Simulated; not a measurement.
# ZrO2 (P2_1/c): the host for defect calculations, part 2 of 2

Before any defect goes in: ZrO2 (P2_1/c) at rest, and how it screens a charge.

Plane-wave PAW DFT, PBEsol; relaxation of the host's cell and atoms; PAW set soft_1 (the session's first sound run).

So far. Step 3 (Dielectric tensors of the host): The principal values of the electronic dielectric tensor are 5.00, 5.46 and 5.47. The principal values of the static dielectric tensor are 16.87, 21.49 and 23.57.

## 4. Defect free supercell relaxed in its symmetry

This step: plane-wave PAW DFT, PBEsol; relaxation of the defect-free supercell in its symmetry; PAW set soft_1.

System of this step: ZrO2 (P2_1/c). The cell holds 96 atoms: 32 Zr and 64 O. Cell: a = 10.256 Å, b = 10.422 Å, c = 10.592 Å, α = 90.0°, β = 99.6°, γ = 90.0°.

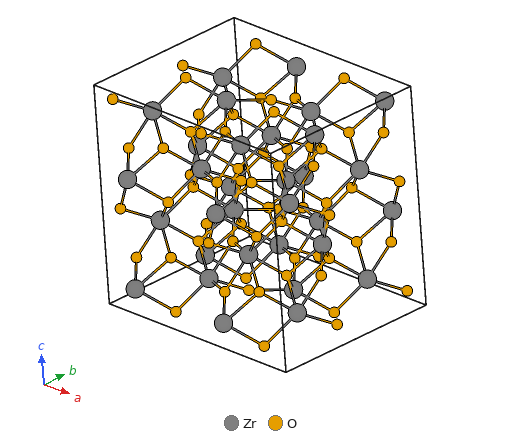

The cell of this step (zirconium grey, oxygen orange).

The input, pristine.symmetric/input.yaml:

```yaml
crystal:
  lattice:
    - [10.2558220553, 0.0, -0.0142248664]
    - [0.0, 10.4224466592, 0.0]
    - [-1.7534000364, 0.0, 10.4458734424]
  atoms:
    - { symbol: Zr, position: [0.3614241237, 0.4783640314, 0.3952631556] }
    - { symbol: Zr, position: [0.3614241237, 0.2716359686, 0.1452631556] }
    - { symbol: Zr, position: [0.1385758763, 0.2283640314, 0.3547368444] }
    - { symbol: Zr, position: [0.1385758763, 0.0216359686, 0.1047368444] }
    - { symbol: O, position: [0.034988802, 0.0817632702, 0.4206743714] }
    - { symbol: O, position: [0.034988802, 0.1682367298, 0.1706743714] }
    - { symbol: O, position: [0.2756694244, 0.128858986, 0.0102438918] }
    - { symbol: O, position: [0.2243305756, 0.378858986, 0.2397561082] }
    - { symbol: O, position: [0.2756694244, 0.121141014, 0.2602438918] }
    - { symbol: O, position: [0.2243305756, 0.371141014, 0.4897561082] }
    - { symbol: O, position: [0.465011198, 0.3317632702, 0.3293256286] }
    - { symbol: O, position: [0.465011198, 0.4182367298, 0.0793256286] }
    - { symbol: Zr, position: [0.3614241237, 0.4783640314, 0.8952631556] }
    - { symbol: Zr, position: [0.3614241237, 0.2716359686, 0.6452631556] }
    - { symbol: Zr, position: [0.1385758763, 0.2283640314, 0.8547368444] }
    - { symbol: Zr, position: [0.1385758763, 0.0216359686, 0.6047368444] }
    - { symbol: O, position: [0.034988802, 0.0817632702, 0.9206743714] }
    - { symbol: O, position: [0.034988802, 0.1682367298, 0.6706743714] }
    - { symbol: O, position: [0.2756694244, 0.128858986, 0.5102438918] }
    - { symbol: O, position: [0.2243305756, 0.378858986, 0.7397561082] }
    - { symbol: O, position: [0.2756694244, 0.121141014, 0.7602438918] }
    - { symbol: O, position: [0.2243305756, 0.371141014, 0.9897561082] }
    - { symbol: O, position: [0.465011198, 0.3317632702, 0.8293256286] }
    - { symbol: O, position: [0.465011198, 0.4182367298, 0.5793256286] }
    - { symbol: Zr, position: [0.3614241237, 0.9783640314, 0.3952631556] }
    - { symbol: Zr, position: [0.3614241237, 0.7716359687, 0.1452631556] }
    - { symbol: Zr, position: [0.1385758763, 0.7283640313, 0.3547368444] }
    - { symbol: Zr, position: [0.1385758763, 0.5216359686, 0.1047368444] }
    - { symbol: O, position: [0.034988802, 0.5817632702, 0.4206743714] }
    - { symbol: O, position: [0.034988802, 0.6682367298, 0.1706743714] }
[... 60 atom lines left out ...]
    - { symbol: O, position: [0.7756694244, 0.628858986, 0.5102438918] }
    - { symbol: O, position: [0.7243305756, 0.878858986, 0.7397561082] }
    - { symbol: O, position: [0.7756694244, 0.621141014, 0.7602438918] }
    - { symbol: O, position: [0.7243305756, 0.871141014, 0.9897561082] }
    - { symbol: O, position: [0.965011198, 0.8317632702, 0.8293256286] }
    - { symbol: O, position: [0.965011198, 0.9182367298, 0.5793256286] }
basis:
  ecutwfc: 420
  xc_grid: 2
hamiltonian:
  xc: pbesol
  pseudopotentials: { kind: paw, paw: { folder: soft_1 }, xc_functional: pbe }
kpoints:
  mp_grid: { grid: [1, 1, 1] }
scf:
  occupations: { method: fermi_dirac, width: 0.01 }
  max_iter: 100
  lower_state_search: "off"
output:
  forces: true
relax:
  f_tol: 0.015
  max_steps: 60
  escape_saddle: false
checkpoint:
  write: "../pristine.symmetric.run"
  compress: false
  write_wavefunctions: false
  write_every: 100000
```

The run is started by

```
dft run input.yaml --threads 32 --pin off --max-ram 84787MiB --backend cuda --events-out ev --progress --plain --runs-dir out --max-vram 78GiB
```

Numbers of over 12 decimals in the logs are rounded to 6 here.

Log:

```text
[...]
device memory: the entry about to start is reckoned to put 3.7 GiB on a device that reports 182.5 GiB free (of which the cap on the GPU budget leaves the run 78.0 GiB)
GPU FFT provider: cuFFT
GPU libraries: cuBLAS 13.8.1, cuFFT 12.4.0, cuSOLVER 12.3.2
GPU matrix products: emulated (plane waves: as basis.precision tells), large ones in fixed point in workspaces of 1.00 GiB
Crystal: 96 atoms, lattice volume = 1116.307 Å³
Basis set: ecut = 420 eV, 21833 PW (Γ), exchange–correlation on 144×144×144 points (8 copies of the dense FFT grid, shifted against one another)
Bands: 480, of which v1, the nominal top of the filled ones, is band 384 counted from 1 (383 counted from 0)
Symmetry: 32 space group operations
[...]
k-points: 1
[...]
GPU buffer pool allocated for 373248 grid points (all kernels)
GPU transforms: local potential and band sums: pruned to the plane-wave sphere, on 72×72×72
[...]
SCF iter   1: F=—  HF=-168188.908474 eV  |Δ(HF+E_count)|=         —  Δρ=5.21e-2  dr2=2.77e1  Hψ=1729
[...]
SCF iter   9: F=-168185.457626 eV  HF=-168185.457626 eV  |Δ(HF+E_count)|=   1.11e-5  Δρ=4.83e-6  dr2=2.88e-7  Hψ=1438
SCF 1 converged in 9 iterations: F = -168185.457626 eV  dr2 = 2.88e-7
[...]
relax step   1: F+E_penalty+E_count = -168185.45762648 eV  Δ(F+E_penalty+E_count) = +0.000e0 eV  max|allowed force component| = 1.382e-2 eV/Å  Δτ_max = 0.0000 Å  (9 SCF iters, dr2 threshold 5.63e-6 eV, accepted)
[...]
SCF iter   3: F=-168185.457627 eV  HF=-168185.457627 eV  |Δ(HF+E_count)|=   1.15e-7  Δρ=2.13e-6  dr2=4.32e-8  Hψ=1252
SCF 2 converged in 3 iterations: F = -168185.457627 eV  dr2 = 4.32e-8
relax step   2: F+E_penalty+E_count = -168185.45762651 eV  Δ(F+E_penalty+E_count) = -3.577e-8 eV  max|allowed force component| = 1.382e-2 eV/Å  Δτ_max = 0.0000 Å  (3 SCF iters, accepted)
SCF converged after 3 iterations
Free energy (F): -168185.457627 eV
[...]
Internal energy: -168185.457627 eV  (E = F + TS)
E sigma→0 (E₀):  -168185.457627 eV
Fermi energy:    12.244468 eV
[...]
--- Forces (eV/Å), atoms counted from 1 ---
  atom   1  Zr     0.01168069    -0.01381785     0.00983902
  atom   2  Zr     0.01168069     0.01381785     0.00983902
  atom   3  Zr    -0.01168069    -0.01381785    -0.00983902
  atom   4  Zr    -0.01168069     0.01381785    -0.00983902
  atom   5  O      0.00040067    -0.00133446     0.01135797
  atom   6  O      0.00040067     0.00133446     0.01135797
  [... 90 more lines of this table ...]
  max |Σ_I F_I| component: 5.23e-17 eV/Å
--- Relaxed structure (2 steps of the walk, 2 accepted, 0 SCFs on fresh bases) ---
  F+E_penalty+E_count = -168185.45762651 eV   max|allowed force component| = 1.382e-2 eV/Å
  atoms:
    - { symbol: Zr, position: [0.3614241237, 0.478364, 0.395263] }
    - { symbol: Zr, position: [0.3614241237, 0.271636, 0.1452631556] }
    - { symbol: Zr, position: [0.1385758763, 0.228364, 0.354737] }
    - { symbol: Zr, position: [0.1385758763, 0.021636, 0.1047368444] }
    - { symbol: O, position: [0.034989, 0.081763, 0.420674] }
    - { symbol: O, position: [0.034988802, 0.1682367298, 0.1706743714] }
  [... 90 more lines of this table ...]
```

Elapsed: 1.3 s, on 1 × NVIDIA GB200 with 32 threads of Arm Neoverse V2, shared host; peak memory 1.1 GiB; 4.8 s of CPU time.

Hardly anything moved in the relaxation; the energy changed by under 0.2 meV an atom.

## 5. Defect free supercell relaxed from displaced atoms

This step: plane-wave PAW DFT, PBEsol; relaxation of the defect-free supercell from random displacements, a test of the host's stability; PAW set soft_1.

pristine.rattled/input.yaml, as its differences from pristine.symmetric/input.yaml of step 4:

```diff
@@ -59,6 +59,6 @@
   f_tol: 0.015
-  max_steps: 60
-  escape_saddle: false
+  max_steps: 120
+  random_displacement: { amplitude: 0.06, seed: 350 }
 checkpoint:
-  write: "../pristine.symmetric.run"
+  write: "../pristine.rattled.run"
   compress: false
```

Log:

```text
[...]
Crystal: 96 atoms, lattice volume = 1116.307 Å³
Basis set: ecut = 420 eV, 21833 PW (Γ), exchange–correlation on 144×144×144 points (8 copies of the dense FFT grid, shifted against one another)
Bands: 480, of which v1, the nominal top of the filled ones, is band 384 counted from 1 (383 counted from 0)
Symmetry: 1 space group operations
k-points: 1
[...]
SCF iter   1: F=—  HF=-168186.678206 eV  |Δ(HF+E_count)|=         —  Δρ=5.28e-2  dr2=2.86e1  Hψ=1724
[...]
SCF iter   2: F=—  HF=-168184.019581 eV  |Δ(HF+E_count)|=    2.66e0  Δρ=3.09e-2  dr2=9.24e0  Hψ=556
[...]
SCF iter  10: F=-168182.851876 eV  HF=-168182.851875 eV  |Δ(HF+E_count)|=   8.46e-8  Δρ=6.27e-6  dr2=4.36e-7  Hψ=1252
SCF 1 converged in 10 iterations: F = -168182.851876 eV  dr2 = 4.36e-7
[...]
relax step   1: F+E_penalty+E_count = -168182.85187550 eV  Δ(F+E_penalty+E_count) = +0.000e0 eV  max|allowed force component| = 1.845e0 eV/Å  Δτ_max = 0.0000 Å  (10 SCF iters, dr2 threshold 5.63e-6 eV, accepted)
[...]
relax step   2: F+E_penalty+E_count = -168184.58909437 eV  Δ(F+E_penalty+E_count) = -1.737e0 eV  max|allowed force component| = 9.550e-1 eV/Å  Δτ_max = 0.1264 Å  (6 SCF iters, dr2 threshold 1.00e-4 eV, accepted)
relax step   3: F+E_penalty+E_count = -168185.45509900 eV  Δ(F+E_penalty+E_count) = -8.660e-1 eV  max|allowed force component| = 3.978e-2 eV/Å  Δτ_max = 0.0885 Å  (6 SCF iters, dr2 threshold 5.70e-5 eV, accepted)
relax step   4: F+E_penalty+E_count = -168185.45511540 eV  Δ(F+E_penalty+E_count) = -1.639e-5 eV  max|allowed force component| = 3.979e-2 eV/Å  Δτ_max = 0.0000 Å  (4 SCF iters, accepted)
[...]
SCF iter   1: F=—  HF=-168185.455124 eV  |Δ(HF+E_count)|=         —  Δρ=8.07e-4  dr2=4.49e-3  Hψ=818
[...]
SCF iter   2: F=—  HF=-168185.454826 eV  |Δ(HF+E_count)|=   2.98e-4  Δρ=4.62e-4  dr2=1.53e-3  Hψ=552
[...]
SCF iter   7: F=-168185.458815 eV  HF=-168185.458815 eV  |Δ(HF+E_count)|=   2.45e-8  Δρ=2.43e-6  dr2=5.47e-8  Hψ=1309
SCF 5 converged in 7 iterations: F = -168185.458815 eV  dr2 = 5.47e-8
[...]
relax step   5: F+E_penalty+E_count = -168185.45881477 eV  Δ(F+E_penalty+E_count) = -3.699e-3 eV  max|allowed force component| = 4.776e-3 eV/Å  Δτ_max = 0.0174 Å  (7 SCF iters, accepted)
SCF converged after 7 iterations
Free energy (F): -168185.458815 eV
[...]
Internal energy: -168185.458815 eV  (E = F + TS)
E sigma→0 (E₀):  -168185.458815 eV
Fermi energy:    12.244597 eV
[...]
--- Forces (eV/Å), atoms counted from 1 ---
  atom   1  Zr    -0.00293615    -0.00284622     0.00340096
  atom   2  Zr    -0.00361388     0.00268768     0.00034941
  atom   3  Zr     0.00287657    -0.00233130    -0.00011892
  atom   4  Zr     0.00412674     0.00181674     0.00037795
  atom   5  O      0.00164676     0.00172805    -0.00167953
  atom   6  O      0.00104694    -0.00265634    -0.00249841
  [... 90 more lines of this table ...]
  max |Σ_I F_I| component: 2.50e-5 eV/Å
--- Relaxed structure (5 steps of the walk, 5 accepted, 0 SCFs on fresh bases) ---
  F+E_penalty+E_count = -168185.45881477 eV   max|allowed force component| = 4.776e-3 eV/Å
  atoms:
    - { symbol: Zr, position: [0.361704, 0.478862, 0.395377] }
    - { symbol: Zr, position: [0.361712, 0.272382, 0.145398] }
    - { symbol: Zr, position: [0.138788, 0.228857, 0.354864] }
    - { symbol: Zr, position: [0.138793, 0.022389, 0.104868] }
    - { symbol: O, position: [0.035040, 0.082785, 0.421251] }
    - { symbol: O, position: [0.035045, 0.168472, 0.171248] }
  [... 90 more lines of this table ...]
```

Run time: 3.1 s. Hardware: 1 × NVIDIA GB200 with 32 threads; peak memory 1.2 GiB; 12 s of CPU time.

The steps of the relaxation:

```
step  energy less that of the first step (eV)  largest force component (eV/Å)
   1                                   0.0000                          1.8449
   2                                  -1.7372                          0.9550
   3                                  -2.6032                          0.0398
   4                                  -2.6032                          0.0398
   5                                  -2.6069                          0.0048
```

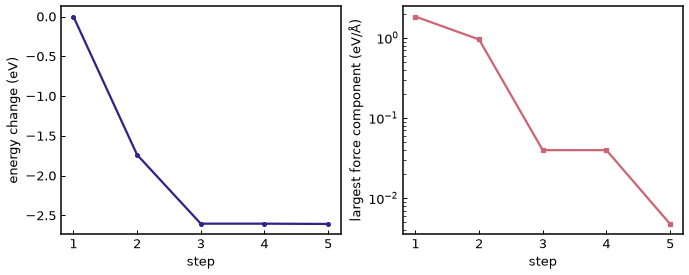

Energy and largest force along the relaxation.

The relaxation ends 27 meV an atom lower than the displaced start, with a largest force component of 0.0048 eV/Å.

## 6. Host on a dense mesh

This step: plane-wave PAW DFT, PBEsol; single point of the defect-free host, a test of the k-point sampling; PAW set soft_1.

System of this step: ZrO2 (P2_1/c). The structure is monoclinic, space group P2_1/c (No. 14). Conventional cell: a = 5.128 Å, b = 5.211 Å, c = 5.296 Å, α = 90.00°, β = 99.61°, γ = 90.00°. Zr has 7 O at 2.05 to 2.25 Å nearest. O has 3 Zr at 2.05 to 2.15 Å nearest. Nearest to O lie 4 Zr at 2.15 to 2.25 Å. Farther neighbours and most contacts between anions are not listed.

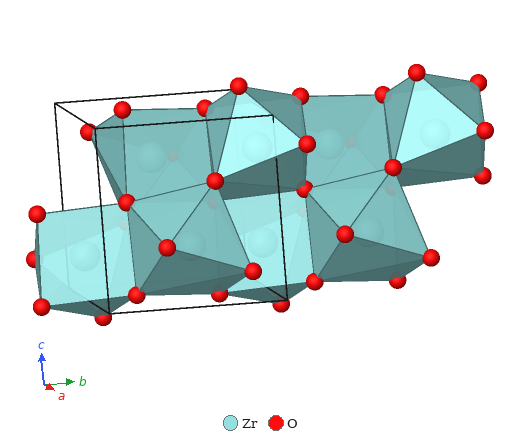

The cell of this step (zirconium light teal, oxygen red). 1×2×1 cells are drawn. Some periodic images of atoms are drawn too.

The input, dense/input.yaml:

```yaml
crystal:
  lattice:
    - [5.1279110277, 0.0, -0.0071124332]
    - [0.0, 5.2112233296, 0.0]
    - [-0.8767000182, 0.0, 5.2229367212]
  atoms:
    - { symbol: Zr, position: [0.7228482474, 0.9567280627, 0.7905263111] }
    - { symbol: Zr, position: [0.7228482474, 0.5432719373, 0.2905263111] }
    - { symbol: Zr, position: [0.2771517526, 0.4567280627, 0.7094736889] }
    - { symbol: Zr, position: [0.2771517526, 0.0432719373, 0.2094736889] }
    - { symbol: O, position: [0.0699776041, 0.1635265403, 0.8413487427] }
    - { symbol: O, position: [0.0699776041, 0.3364734597, 0.3413487427] }
    - { symbol: O, position: [0.5513388487, 0.257717972, 0.0204877835] }
    - { symbol: O, position: [0.4486611513, 0.757717972, 0.4795122165] }
    - { symbol: O, position: [0.5513388487, 0.242282028, 0.5204877835] }
    - { symbol: O, position: [0.4486611513, 0.742282028, 0.9795122165] }
    - { symbol: O, position: [0.9300223959, 0.6635265403, 0.6586512573] }
    - { symbol: O, position: [0.9300223959, 0.8364734597, 0.1586512573] }
basis:
  ecutwfc: 420
  xc_grid: 2
hamiltonian:
  xc: pbesol
  pseudopotentials: { kind: paw, paw: { folder: soft_1 }, xc_functional: pbe }
kpoints:
  mp_grid: { grid: [6, 6, 6] }
scf:
  occupations: { method: fermi_dirac, width: 0.01 }
  max_iter: 100
  lower_state_search: "off"
checkpoint:
  write: "../dense.run"
  compress: false
  write_wavefunctions: false
  write_every: 100000
```

The run is started by

```
dft run input.yaml --threads 32 --pin off --max-ram 84787MiB --backend cpu --events-out ev --progress --plain --runs-dir out
```

Log:

```text
[...]
Crystal: 12 atoms, lattice volume = 139.538 Å³
Basis set: ecut = 420 eV, 2735 PW (Γ), exchange–correlation on 72×72×72 points (8 copies of the dense FFT grid, shifted against one another)
Bands: 60, of which v1, the nominal top of the filled ones, is band 48 counted from 1 (47 counted from 0)
Symmetry: 4 space group operations
[...]
k-points: 80 of 216
[...]
SCF iter   1: F=—  HF=-21023.645847 eV  |Δ(HF+E_count)|=         —  Δρ=5.20e-2  dr2=3.43e0  Hψ=17926
[...]
SCF iter   9: F=-21023.217648 eV  HF=-21023.217648 eV  |Δ(HF+E_count)|=   1.49e-6  Δρ=4.72e-6  dr2=3.66e-8  Hψ=13340
SCF 1 converged in 9 iterations: F = -21023.217648 eV  dr2 = 3.66e-8
[...]
SCF converged after 9 iterations
Free energy (F): -21023.217648 eV
[...]
Internal energy: -21023.217648 eV  (E = F + TS)
E sigma→0 (E₀):  -21023.217648 eV
Fermi energy:    12.242506 eV
[...]
```

It took 2 s on 32 threads; peak memory 1.4 GiB; 43 s of CPU time.

## 7. Defect free supercell at the zone centre

System of this step: ZrO2 (P2_1/c). The cell holds 96 atoms: 32 Zr and 64 O. Its edges and angles: a = 10.256 Å, b = 10.422 Å, c = 10.592 Å, α = 90.0°, β = 99.6°, γ = 90.0°.

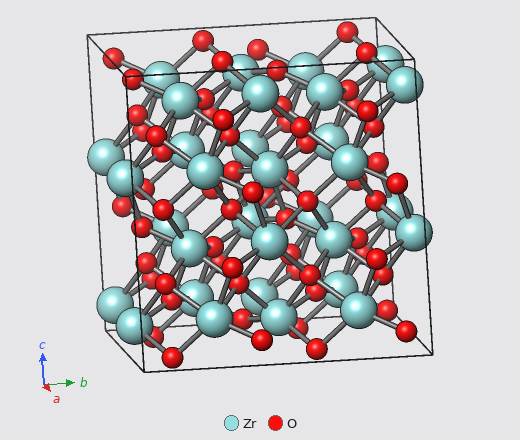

The cell of this step (zirconium light teal, oxygen red).

pristine.sampling_gamma/input.yaml, as its differences from pristine.rattled/input.yaml of step 5:

```diff
@@ -55,10 +55,4 @@
   lower_state_search: "off"
-output:
-  forces: true
-relax:
-  f_tol: 0.015
-  max_steps: 120
-  random_displacement: { amplitude: 0.06, seed: 350 }
 checkpoint:
-  write: "../pristine.rattled.run"
+  write: "../pristine.sampling_gamma.run"
   compress: false
```

The run is started by

```
dft run input.yaml --threads 32 --pin off --max-ram 84787MiB --backend cuda --events-out ev --progress --plain --runs-dir out --max-vram 78GiB
```

Log:

```text
[...]
GPU FFT provider: cuFFT
GPU libraries: cuBLAS 13.8.1, cuFFT 12.4.0, cuSOLVER 12.3.2
[...]
Crystal: 96 atoms, lattice volume = 1116.307 Å³
Basis set: ecut = 420 eV, 21833 PW (Γ), exchange–correlation on 144×144×144 points (8 copies of the dense FFT grid, shifted against one another)
Bands: 480, of which v1, the nominal top of the filled ones, is band 384 counted from 1 (383 counted from 0)
Symmetry: 32 space group operations
[...]
k-points: 1
[...]
GPU buffer pool allocated for 373248 grid points (all kernels)
[...]
SCF iter   1: F=—  HF=-168188.908445 eV  |Δ(HF+E_count)|=         —  Δρ=5.21e-2  dr2=2.77e1  Hψ=1729
[...]
SCF iter  10: F=-168185.457627 eV  HF=-168185.457627 eV  |Δ(HF+E_count)|=   2.63e-7  Δρ=8.49e-7  dr2=8.38e-9  Hψ=1173
SCF 1 converged in 10 iterations: F = -168185.457627 eV  dr2 = 8.38e-9
[...]
SCF converged after 10 iterations
Free energy (F): -168185.457627 eV
[...]
Internal energy: -168185.457627 eV  (E = F + TS)
E sigma→0 (E₀):  -168185.457627 eV
Fermi energy:    12.244466 eV
[...]
```

The job ended after 1.5 s (1 × NVIDIA GB200 with 32 threads; peak memory 1 GiB; 3.2 s of CPU time).

## 8. What came out

| Item | Value |
| --- | --- |
| primitive cell vectors, lengths | 5.128, 5.211, 5.296 Å |
| electronic dielectric constant | principal values (5.00, 5.46, 5.47) |
| static dielectric constant | principal values (16.87, 21.49, 23.57) |
| gap on the k-mesh of the response run (PBEsol) | 3.63 eV |
| supercell relaxed in its symmetry less the displaced and relaxed one | 0.001 eV |
| energy an atom at the zone centre alone less that on the dense mesh | 0.003 eV |

What this shows: Step 5: The energy fell by 2.607 eV from the randomly displaced start; against the sites as typed, O59 ends farthest off, by 0.01 Å, once the mean shift is taken out. The displaced cell ends within 0.01 eV of the symmetric one relaxed in its symmetry, so no lower structure shows in this supercell. The k-mesh can miss the band edges, so this gap is an upper bound at this level. All at zero temperature.

[Logs are printed without paths, hosts, clocks, repeated set-up lines and the standing remarks that a program may print on its own settings, such as how far it seeks lower states.]

[Hosts, paths, dates, database ids (printed as entryN), source tags and the programs' standing remarks are cut or masked in the printed files.]

[Runs of the host that timed out are not shown.]

[For some hosts the program warned that the k-mesh of the response run may be too coarse for force constants and the static dielectric constant; such warnings are not always shown.]
